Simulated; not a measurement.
# The crystal structure of Au

Au, cubic, space group Im3̄m (No. 229), with a = 3.239 Å. Cell and atoms were relaxed with PBEsol.

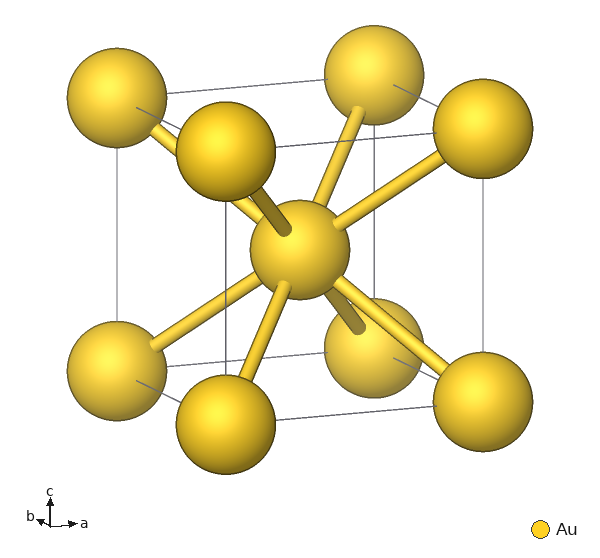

An atom on a face belongs half to this cell, one on an edge a quarter and one at a corner an eighth, since the neighbouring cells share it. That gives:

| element | place | drawn | share of each | atoms |
| --- | --- | --- | --- | --- |
| Au | at a corner | 8 | 1/8 | 1 |
| Au | inside | 1 | 1 | 1 |

So the cell holds 2 Au.

Its volume is 33.98 Å³ and the atoms in it weigh 393.93 u, so the density is 393.93 × 1.6605 / 33.98 = 19.25 g/cm³.

Au normally takes another structure (Fm3̄m).

The underlying crystal structure is not the ambient form of Au, or its cell was measured under non-ambient conditions.
